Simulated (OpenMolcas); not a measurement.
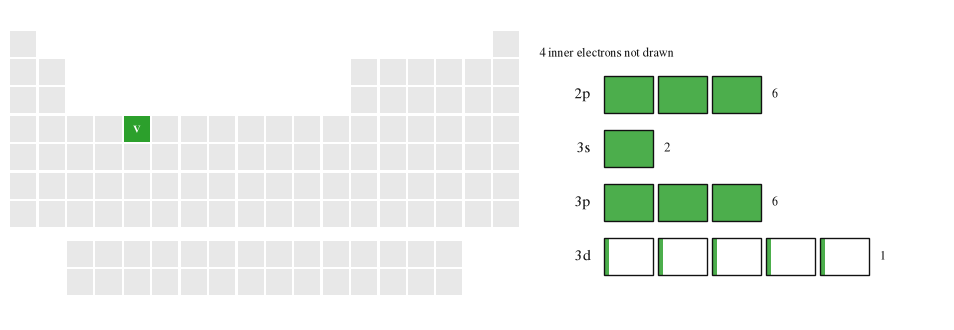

Fig. 1: Left, the place of vanadium in the periodic table; right, the outer shells of the leading configuration of the lowest level: a box for each of the 2l + 1 orbitals, shaded by the share of the shell that is filled, with the electron count at the right.

## Run report: V⁴⁺, multiconfigurational calculation

V⁴⁺, among 8 point charges of −1.5 e at 2 Å, cube (Oh), whose field is part of the energies. Computed at this level: state-averaged CASSCF, active space 1 electron in the shell 3d, basis ANO-RCC-VDZP, DKH2 scalar Hamiltonian, spin-orbit coupling by RASSI with atomic mean-field integrals (OpenMolcas).

## Input
```
&GATEWAY
Coord
1

V 0.0 0.0 0.0
Basis=ANO-RCC-VDZP
Group=XYZ
NoMove
AngMom=0.0 0.0 0.0
AMFI
XField
4 Angstrom 0
1.154701 1.154701 1.154701 -1.500000
1.154701 1.154701 -1.154701 -1.500000
1.154701 -1.154701 1.154701 -1.500000
1.154701 -1.154701 -1.154701 -1.500000
&SEWARD
&RASSCF
FileOrb=start.orb
Symmetry=1
Spin=2
nActEl=1 0 0
Inactive=3 6
Ras2=5 0
CIRoot=5 5 1
SDav=5
CIMx=300
Iter=120 100
PrWF=0.3
OrbListing=Nothing
MaxOrb=0
>>> COPY $Project.JobIph JOB001
&RASSI
NrOfJobIphs=1 5
1 2 3 4 5
IphNames
JOB001
EJob
SpinOrbit
DIPRint=1.0
SOCoupling=1000.0
Subsets=2
Property=9
'ANGMOM' 1 'ANGMOM' 2 'ANGMOM' 3 'MLTPL  1' 1 'MLTPL  1' 2 'MLTPL  1' 3
'AMFI' 1 'AMFI' 2 'AMFI' 3
SOProperty=3
'ANGMOM' 1 'ANGMOM' 2 'ANGMOM' 3
```

The file start.orb holds starting orbitals from an earlier step. A driver script formed the levels outside the program, from RASSI's spin-orbit matrix and the active-space energies, averaged over the components of each term or state.

Hardware: 1 CPU thread, shared host.

Run as:
```bash
OMP_NUM_THREADS=1 MOLCAS_MEM=1689 MOLCAS_PROJECT=a pymolcas a.inp > a.log  # once for each step of the input, in one work folder
```

## The program's output (extracts)
```
--- SEWARD ---
Basis set label: V.ANO-RCC...5S4P2D1F.

      Electronic valence basis set:
      ------------------
      Associated Effective Charge  23.000000 au
      Associated Actual Charge     23.000000 au
      Nuclear Model: Point charge

      Shell  nPrim  nBasis  Cartesian Spherical Contaminant
         s      21       5        X
         p      15       4        X
         d      10       2                 X
         f       6       1                 X
                  Relativistic Douglas-Kroll-Hess integrals:
                    - DKH order of Hamiltonian: 2
                    - DKH order of Properties : 0
                  Atomic mean-field integrals
--- RASSCF ---
Wave function specifications:
      -----------------------------

      Number of closed shell electrons          18
      Number of electrons in active shells       1
      Max number of holes in RAS1 space          0
      Max nr of electrons in RAS3 space          0
      Number of inactive orbitals                9
      Number of active orbitals                  5
      Number of secondary orbitals              20
      Spin quantum number                      0.5
      State symmetry                             1
Orbital specifications:
      -----------------------

      Symmetry species                           1   2
                                                ag  au
      Frozen orbitals                            0   0
      Inactive orbitals                          3   6
      Active orbitals                            5   0
      RAS1 orbitals                              0   0
      RAS2 orbitals                              5   0
      RAS3 orbitals                              0   0
      Secondary orbitals                         7  13
      Deleted orbitals                           0   0
      Number of basis functions                 15  19
      Number of CSFs                             5
      Number of root(s) required                 5
      Iter CI   SX   CI       RASSCF       Energy    max ROT     max BLB   max BLB  Level Ln srch  Step   QN
          iter iter root      energy       change     param      element    value   shift minimum  type update
 Nr of preliminary CI iterations:   1
        1   1    6    0  -957.11709730    0.00E+00  -2.59E-01*   6  12 2 -5.29E-01*  0.52   0.00    SX    NO
        2   1    5    0  -957.38241388   -2.65E-01* -4.93E-02    3  12 2 -4.58E-02*  0.63   0.00    SX    NO
        3   1    5    0  -957.38785348   -5.44E-03* -1.08E-02    4  10 2  1.20E-02*  0.65   0.00    SX    NO
        4   1    4    0  -957.38814518   -2.92E-04* -2.73E-03    4  10 2  3.38E-03*  0.65   0.00    SX    NO
        5   1    4    0  -957.38816325   -1.81E-05* -9.31E-04    6  12 2  8.67E-04*  0.65   1.33    QN   YES
        6   1    3    0  -957.38816445   -1.20E-06* -9.08E-06    5   8 2  7.63E-06   0.65   1.00    QN   YES
        7   1    3    0  -957.38816445   -1.37E-10   1.95E-06    5   8 2  1.72E-06   0.65   1.22    QN   YES
      Convergence after  7 iterations
        8   1    3    0  -957.38816445   -5.00E-12   1.95E-06    4   7 2  1.32E-07   0.65   1.22    QN   YES
      Natural orbitals and occupation numbers for root  1
      sym 1:  -0.000000  -0.000000   1.000000   0.000000   0.000000
      Natural orbitals and occupation numbers for root  2
      sym 1:  -0.000000  -0.000000  -0.000000   0.000000   1.000000
      Natural orbitals and occupation numbers for root  3
      sym 1:  -0.000000   1.000000   0.000000   0.000000  -0.000000
::    RASSCF root number  1 Total energy:   -957.39553242
::    RASSCF root number  2 Total energy:   -957.39553242
::    RASSCF root number  3 Total energy:   -957.38325248
::    RASSCF root number  4 Total energy:   -957.38325248
::    RASSCF root number  5 Total energy:   -957.38325248
--- RASSI ---
SPIN-FREE ENERGIES:
  (Shifted by EMIN (a.u.) =       -957.3955324156)

 SF State       Relative EMIN(au)   Rel lowest level(eV)    D:o, cm**(-1)      L_eff

     1             0.0000000000        0.0000000000              0.0000         2.0
     2             0.0000000000        0.0000000000              0.0000         2.0
     3             0.0122799398        0.3341541846           2695.1353         2.0
     4             0.0122799398        0.3341541846           2695.1353         2.0
     5             0.0122799398        0.3341541846           2695.1353         2.0
     Dipole printing threshold changed to   1.00000000E+00
Eigenvalues of complex Hamiltonian:
   -----------------------------------
  (Shifted by EMIN (a.u.) =       -957.3955324156)

 SO State       Relative EMIN(au)   Rel lowest level(eV)    D:o, cm**(-1)     J-value

     1            -0.0001491288        0.0000000000              0.0000         1.3
     2            -0.0001491288        0.0000000000              0.0000         1.6
     3            -0.0001491288        0.0000000000              0.0000         1.5
     4            -0.0001491288        0.0000000000              0.0000         1.9
     5             0.0118807291        0.3273491105           2640.2486         1.8
     6             0.0118807291        0.3273491105           2640.2486         1.4
     7             0.0118807291        0.3273491105           2640.2486         1.4
     8             0.0118807291        0.3273491105           2640.2486         1.8
     9             0.0133766188        0.3680543435           2968.5585         2.0
    10             0.0133766188        0.3680543435           2968.5585         2.0
Weights of the five most important spin-orbit-free states for each spin-orbit state.

 SO State  Total energy (au)           Spin-free states, spin, and weights
 -------------------------------------------------------------------------------------------------------
    1        -0.000149       2 0.5  0.6630    1 0.5  0.3246    5 0.5  0.0080    3 0.5  0.0031    4 0.5  0.0013
    2        -0.000149       2 0.5  0.6725    1 0.5  0.3151    4 0.5  0.0076    5 0.5  0.0026    3 0.5  0.0022
    3        -0.000149       2 0.5  0.5547    1 0.5  0.4329    3 0.5  0.0072    5 0.5  0.0027    4 0.5  0.0025
    4        -0.000149       1 0.5  0.9026    2 0.5  0.0850    4 0.5  0.0051    3 0.5  0.0041    5 0.5  0.0032
    5         0.011881       4 0.5  0.6584    5 0.5  0.1675    3 0.5  0.1617    1 0.5  0.0068    2 0.5  0.0056
    6         0.011881       3 0.5  0.4965    5 0.5  0.4911    2 0.5  0.0068    1 0.5  0.0056    4 0.5  0.0000
    7         0.011881       3 0.5  0.4968    5 0.5  0.4908    2 0.5  0.0068    1 0.5  0.0056    4 0.5  0.0000
    8         0.011881       4 0.5  0.6584    5 0.5  0.1674    3 0.5  0.1618    1 0.5  0.0068    2 0.5  0.0056
    9         0.013377       3 0.5  0.3333    4 0.5  0.3333    5 0.5  0.3333    2 0.5  0.0000    1 0.5  0.0000
   10         0.013377       4 0.5  0.3333    5 0.5  0.3333    3 0.5  0.3333    2 0.5  0.0000    1 0.5  0.0000
 -------------------------------------------------------------------------------------------------------
```

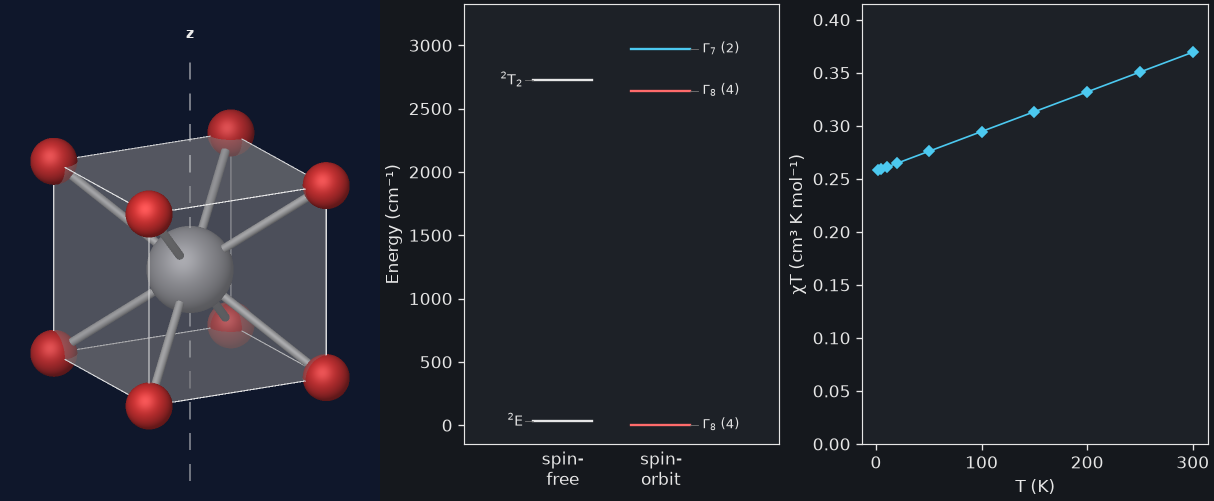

Fig. 2: V⁴⁺ (3d) among 8 point charges of −1.5 e at 2 Å, arranged as: cube (Oh), with its levels and susceptibility. Labels give the representation in O, Td, D4 or D3 as the site allows (double group for half-integer spin) where it could be assigned and, in brackets, the degeneracy; spin-free states, where drawn, share the zero of the spin-orbit levels. Powder susceptibility by Van Vleck's formula. The ground level is Γ₈, 4-fold degenerate, 100 % from states of spin multiplicity 2. The next level lies at 2,640 cm⁻¹ (Γ₈). The lowest spin-free state is ²E, from the free-ion D term; of the same spin there follows at 2,700 cm⁻¹ (²T₂) above it. A ligand-field fit to the spin-free states gives |10Dq| = 2,700 cm⁻¹. χT is 0.258 cm³ K mol⁻¹ at 2 K and 0.369 at 300 K, an effective moment of 1.72 μB.

## Key numbers

```
                                 quantity               value
                                  outcome           converged
      energy of the lowest spin-free term  −957.39553 hartree
    energy of the lowest spin-orbit level  −957.39568 hartree
largest spread among components of a term            0.0 cm⁻¹
                                wall time               1.2 s
```

## Remarks

To bear in mind: orbital doublet at a regular site, Jahn-Teller distortion not allowed for; point charges lack covalency, field too small at true ligand charges.
